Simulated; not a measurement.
# Geometry relaxation of Al₆C (part 1 of 2)

The run: geometry relaxation of Al₆C (slab, 7 atoms in the cell). Method and program: DFT PBEsol, scalar-relativistic, plane waves, PAW, no spin polarisation.

The structure derives from an entry of the Crystallography Open Database. The input holds or restrains some coordinates. Forces given for the steps count only the free coordinates. It belongs to a series of runs on one base structure; here: C over the place (1/6, 3/6) of the surface cell, its height relaxed. Figures and captions count atoms from 1; the log counts them from 0 in places.

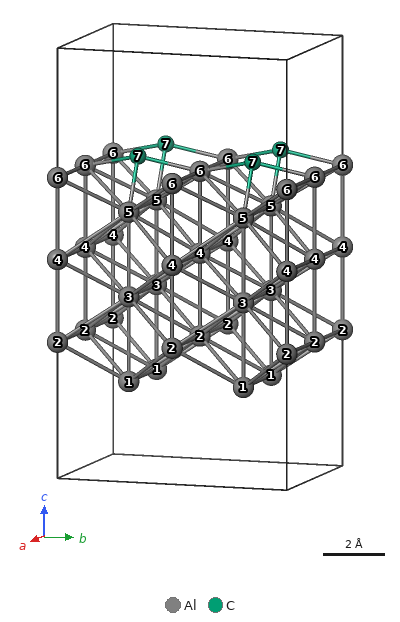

The input geometry (ball-and-stick view of the 2 × 2 repeat of the cell, with the vacuum cut short, seen slightly off an axis; atoms are numbered from 1 in the order of the input). An atom can appear more than once, as a periodic image.

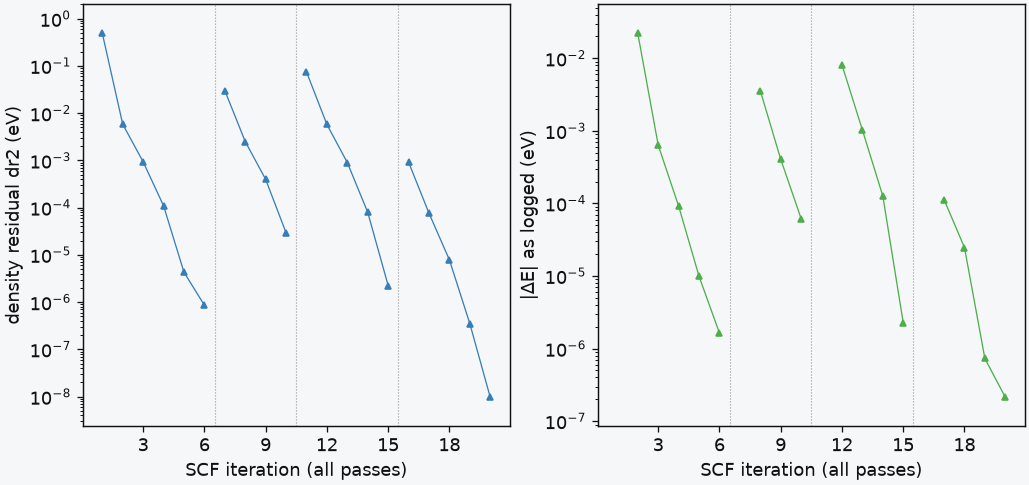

Convergence of the self-consistent field: density residual dr2 and size of the energy change against the SCF iteration. The dotted lines part the SCF passes of the relaxation: geometry steps, rejected trials and re-solves on a re-selected basis. The passes take 6, 4, 5 and 5 iterations.

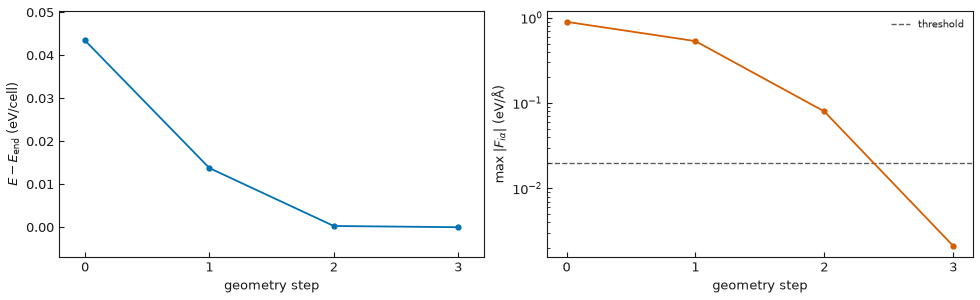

Progress of the restrained relaxation, step by step (the first geometry is step 0 here and step 1 in the log).

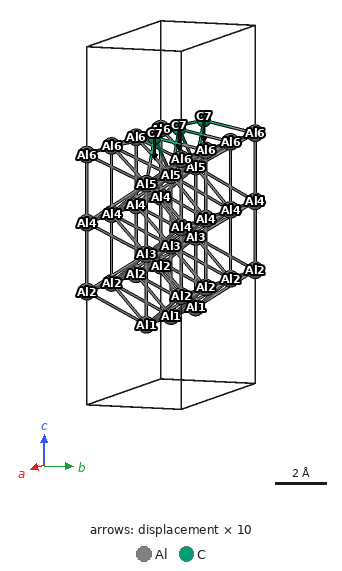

The starting structure with the displacements as black arrows, magnified 10 times (ball-and-stick view of the 3 × 1 repeat of the cell, with the vacuum cut short, seen slightly off an axis). C7 moves most: 0.092 Å. Al stays in place. The cell doesn't change. Among the contacts that change: Al5–C7 1.981 → 1.901 Å, Al6–C7 2.118 → 2.099 Å. Among the angles that change: Al6–C7–Al6 142.9° → 146.1°, Al5–C7–Al5 75.9° → 78.8°, Al5–C7–Al6 84.7° → 87.2°. After 3 geometry steps the energy has fallen by 43.5 meV per cell of the calculation. Largest force component: 0.9 eV/Å at the start, 0.0021 eV/Å at the end. (Atoms are counted from 1 in the order of the input.)

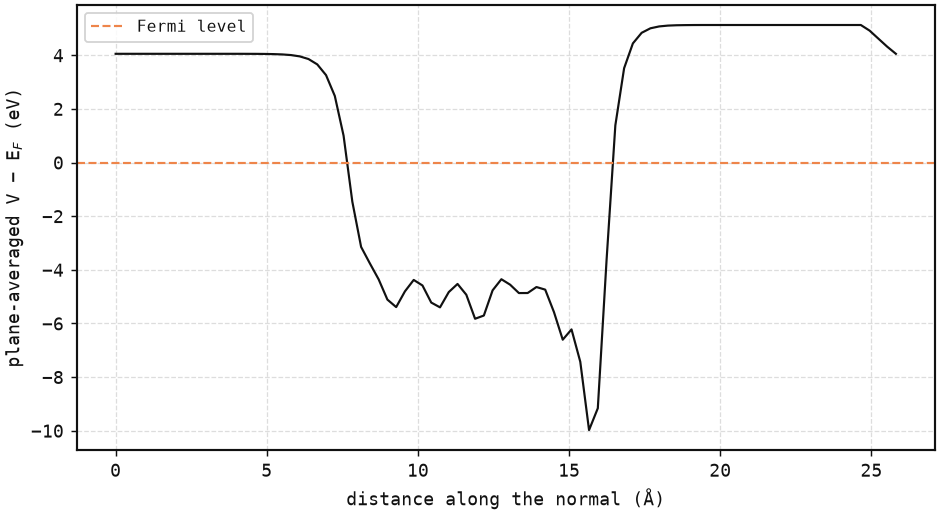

Plane average of the electrostatic potential energy of an electron across the cell, from the Fermi level. The vacuum level lies 5.13 eV above the Fermi level on the upper side and 4.06 eV on the lower.

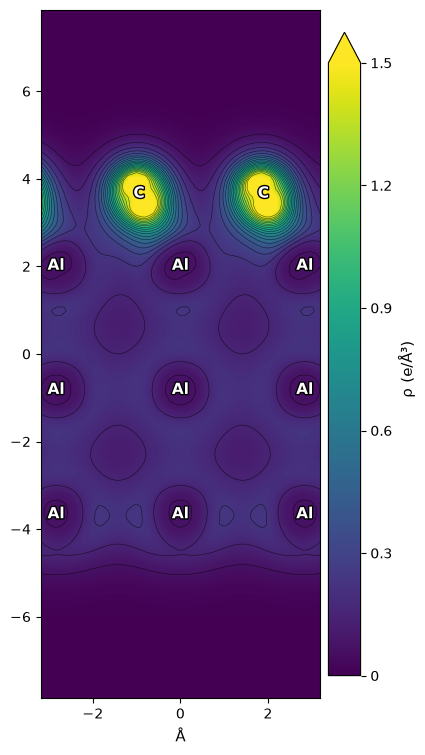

Valence pseudo-density on the (010) plane of the calculation cell, a cut from vacuum to vacuum. Al–C (1.90 Å): the density is about 0.68 e/Å³ at the midpoint. Al–Al (2.84 Å): ρ at the midpoint is about 0.21 e/Å³. The density dies away to nearly zero in the vacuum. The fields are those of the smooth PAW valence density.

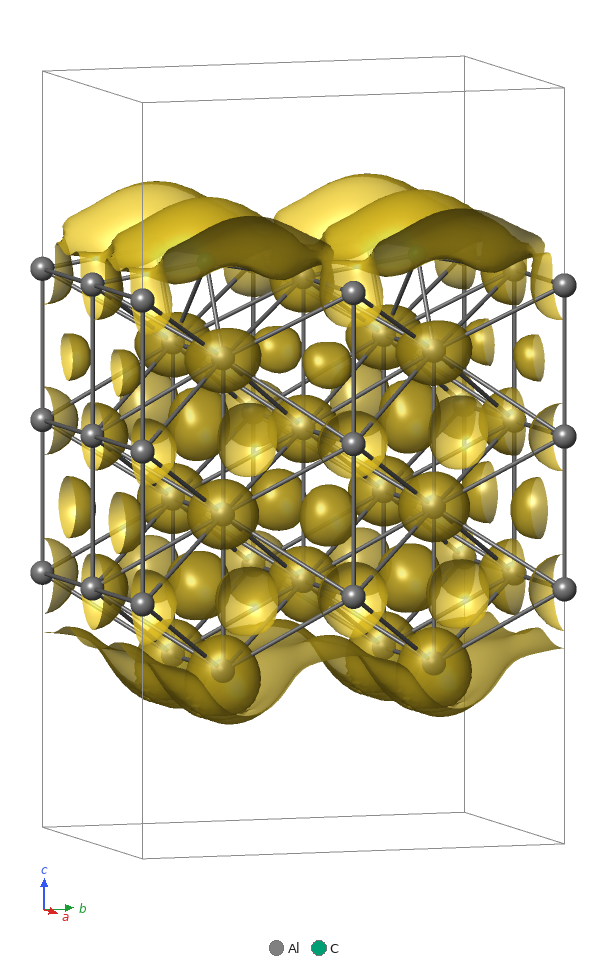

Isosurface of the valence charge density (pseudo) at 0.15 e/Å³ (yellow), seen slightly off an axis. Sticks mark near contacts. At this value the density is joined into sheets; it holds about 85 % of the electrons treated as valence. On the grid the lowest density along these lines, outside the cores, is 0.59 e/Å³ (Al–C, 1.90 Å), 0.23 e/Å³ (Al–Al, 2.74 Å), 0.42 e/Å³ (Al–C, 2.10 Å) and 0.21 e/Å³ (Al–Al, 2.81 Å).

The input and output of the run follow.

Input:
```yaml
crystal:
  lattice:
    - [2.8394270062, 0.0, 0.0]
    - [0.0, 4.0155561815, 0.0]
    - [0.0, 0.0, 26.0985675155]
  atoms:
    - { symbol: Al, position: [0.5, 0.5, 0.3256883733] }
    - { symbol: Al, position: [0.0, 0.0, 0.3800865123] }
    - { symbol: Al, position: [0.5, 0.5, 0.4344846513] }
    - { symbol: Al, position: [0.0, 0.0, 0.4863154513] }
    - { symbol: Al, position: [0.5, 0.5, 0.5431153423] }
    - { symbol: Al, position: [0.0, 0.0, 0.5914115853] }
    - { symbol: C, position: [0.1666666667, 0.5, 0.6098033993] }
basis:
  ecutwfc: 420
kpoints:
  mp_grid: { grid: [10, 7, 1] }
hamiltonian:
  xc: pbesol
scf:
  occupations: { method: gaussian, width: 0.1 }
output:
  forces: true
  eigenvalues: true
  write_density: true
  write_potential: true
  elf: true
  volumetric_format: npy
relax:
  adjacent_minimum: "off"
  f_tol: 0.02
  max_steps: 25
  constraints: [{ sites: [0, 1, 2, 3, 4, 5] }, { site: 6, fix: xy }]
efield:
  axis: 3
  dipole_correction: true
  ramp_width: 0.04
```

Run as:
```bash
dft run input.yaml --threads 1 --pin off --max-ram 2560MiB --backend cpu --events-out ev --progress --plain --runs-dir out
```

What the program printed:
```
Engine: dft, x86_64-unknown-linux-gnu
Pseudopotentials: kind: paw
Pseudopotential: Al, paw, valence charge 3, recommended cutoff 420 eV (normal), Al.paw
Pseudopotential: C, paw, valence charge 4, recommended cutoff 420 eV (normal), C.paw
Functional definition: PBEsol
  exchange = pbesol_x
  correlation = pbesol_c
Crystal: 7 atoms, lattice volume = 297.573 Å³
Basis set: ecut = 420 eV, 5863 PW (Γ), exchange–correlation on 40×54×360 points (8 copies of the dense FFT grid, shifted against one another)
Bands: 18, of which v1, the nominal top of the filled ones, is band 11 counted from 1 (10 counted from 0)
Symmetry: 2 space group operations
Space group: Pm (ITA 6), of the structure as read, at distance tolerance 6.7e-5 Å
k-points: 24 of 70 (time reversal used)
Non-local potential: Al, projectors of the file, l = 0: 2, l = 1: 2, l = 2: 1
Non-local potential: C, projectors of the file, l = 0: 2, l = 1: 2, l = 2: 1
PAW form: soft (Blöchl's): semilocal exchange-correlation on the pseudo side does not see the compensation charge
PAW frozen core: Al, regenerated for the run's functional, and the local potential with it (the file was generated under x = pbe(κ = 0.804, μ = 0.2195149727645171), c = pbe(β = 0.06672455060314922))
PAW frozen core: C, regenerated for the run's functional, and the local potential with it (the file was generated under x = pbe(κ = 0.804, μ = 0.2195149727645171), c = pbe(β = 0.06672455060314922))
PAW one-centre angular grid: Al, 110 points (default); XC on 64 Gauss nodes
PAW one-centre angular grid: C, 110 points (default); XC on 64 Gauss nodes
Initial density: superposition of atomic densities (neutral atoms: chi_scale 0, normalization atom), corrected by the library's trained network
Initial wavefunctions: pseudopotential atomic-orbital guess
Functional: x = pbesol(κ = 0.804, μ = 0.12345679012345678), c = pbesol(β = 0.046)
SCF iter   1: F=—  HF=-3389.892476 eV  |F-HF|=—  |Δ(HF+E_count)|=         —  Δρ=4.44e-3  dr2=4.91e-1  ethr=1.77e-3  p=-0.079 e·Å  D=-4.79e-2 V/Å  ΔV_dip=1.25 eV  dr2_dipole=1.67e-1  V_vac-E_F(+/−)=5.13/3.88 eV  ⟨swp⟩=9.0  Hψ=3248  notcnv=0
efield: sawtooth ramp at fractional position 0.9477 (placed from the atoms, in the widest stretch of the axis that holds none; the zero of the levels goes with the place), width 0.0400; the density the first Hamiltonian is built on has a dipole p = -0.079 e·Å; the dipole correction subtracts the counter field D = -4.79e-2 V/Å, which shifts the + side's vacuum level by +1.25 eV against the − side's; the planar-averaged density in the ramp window peaks in size at 2.5e-6 e/Å³
preconditioner: auto → LDOS  [metal: Δε(μ)=0.024 eV  Ē_g=6.874 eV  σ=0.100 eV  W_gap=0.14  n_scr=28 (ndim 8)  ℏωp=10.1 eV  f_vac=0.555  D(μ)=4.11/eV (n_scr^D=14)  β→1.0]
SCF iter   2: F=—  HF=-3389.870355 eV  |F-HF|=—  |Δ(HF+E_count)|=   2.21e-2  Δρ=1.08e-3  dr2=5.84e-3  ethr=1.77e-3  p=-0.081 e·Å  D=-4.91e-2 V/Å  ΔV_dip=1.28 eV  dr2_dipole=1.21e-3  V_vac-E_F(+/−)=5.31/4.03 eV  ⟨swp⟩=1.2  Hψ=640  notcnv=0  defer=15
SCF iter   3: F=—  HF=-3389.870990 eV  |F-HF|=—  |Δ(HF+E_count)|=   6.35e-4  Δρ=3.87e-4  dr2=9.35e-4  ethr=2.65e-5  p=-0.080 e·Å  D=-4.88e-2 V/Å  ΔV_dip=1.27 eV  dr2_dipole=2.16e-4  V_vac-E_F(+/−)=5.33/4.06 eV  ⟨swp⟩=2.0  Hψ=652  notcnv=0  defer=22
SCF iter   4: F=—  HF=-3389.870898 eV  |F-HF|=—  |Δ(HF+E_count)|=   9.21e-5  Δρ=1.07e-4  dr2=1.10e-4  ethr=4.25e-6  p=-0.080 e·Å  D=-4.84e-2 V/Å  ΔV_dip=1.26 eV  dr2_dipole=7.47e-6  V_vac-E_F(+/−)=5.33/4.06 eV  ⟨swp⟩=2.6  Hψ=678  notcnv=0  defer=22
iter 5 did not close the SCF: its close was put off for the readings that it lacked (scf_convergence_deferred on its scf_iter line)
SCF iter   5: F=-3389.870888 eV  HF=-3389.870888 eV  |F-HF|=3.01e-7  |Δ(HF+E_count)|=   9.91e-6  Δρ=3.15e-5  dr2=4.30e-6  ethr=5.00e-7  p=-0.080 e·Å  D=-4.84e-2 V/Å  ΔV_dip=1.26 eV  dr2_dipole=9.87e-9  V_vac-E_F(+/−)=5.33/4.07 eV  ⟨swp⟩=2.7  Hψ=695  notcnv=0  defer=22
SCF iter   6: F=-3389.870889 eV  HF=-3389.870890 eV  |F-HF|=4.46e-7  |Δ(HF+E_count)|=   1.64e-6  Δρ=7.92e-6  dr2=8.63e-7  ethr=1.95e-8  p=-0.079 e·Å  D=-4.83e-2 V/Å  ΔV_dip=1.26 eV  dr2_dipole=1.61e-7  V_vac-E_F(+/−)=5.33/4.07 eV  ⟨swp⟩=18.8  Hψ=4612  notcnv=0
SCF 1 converged in 6 iterations: F = -3389.870889 eV  dr2 = 8.63e-7
  greatest PAW one-centre occupation: 0.698 electrons in one spin orbital (limit 2), on the C atom at site 6 (counted from 0), in its partial waves of l = 0
relax step   1: F+E_penalty+E_count = -3389.87088907 eV  Δ(F+E_penalty+E_count) = +0.000e0 eV  max|allowed force component| = 8.981e-1 eV/Å  Δτ_max = 0.0000 Å  (6 SCF iters, dr2 threshold 1.00e-5 eV, accepted)
Initial density: handed on by an earlier stage of this run
Initial wavefunctions: those handed on with the density
iter 1 solved again at ethr=1.31e-4 eV; its pass at ethr=3.10e-3 eV (dr2=2.88e-2 eV) is discarded
```

The PBEsol relaxation behind this (7 atoms in its input) took 2.1 min of wall time on one thread of Intel Xeon at 2.5 GHz (Skylake/Cascade Lake), with a peak memory of 0.5 GiB. The host was shared, and the program was a development build.
